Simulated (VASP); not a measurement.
# Bands of AgCl along high-symmetry lines, by element

AgCl (space group Fm3̄m, No. 225); a = 5.545 Å. Calculated in VASP with the r²SCAN functional (a plane-wave cutoff of 350 eV and 6 × 6 × 6 k-points). The size of the dots shows how much of each state lies on each element, as shares of the weight projected on atoms.

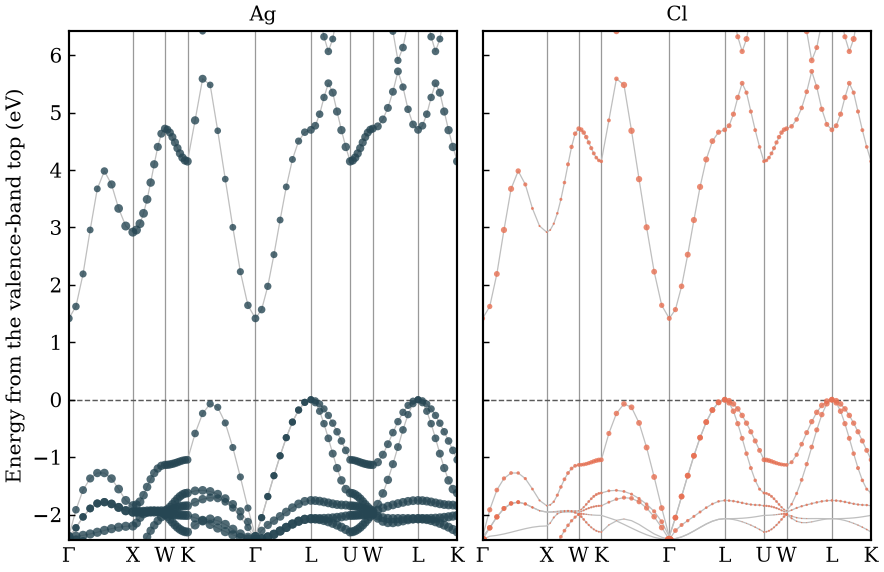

At the valence-band top, at L, 61 % of the weight lies on Ag and 39 % on Cl. At the conduction-band bottom, at Γ, 71 % of the weight lies on Ag and 29 % on Cl. Along this path the valence-band top lies at L and the conduction-band bottom at Γ. The gap between them is 1.42 eV and indirect; the smallest vertical gap is 3.53 eV, between Γ and K (about 11 % of the way from Γ). Spin–orbit coupling isn't included.

The run (VASP, SCF and bands, r2SCAN, AgCl, 2 atoms, k-mesh 6×6×6, cutoff 350 eV) took 28 s on 4 MPI ranks of Intel Xeon Platinum 8375C at 2.90GHz (Ice Lake), shared host.
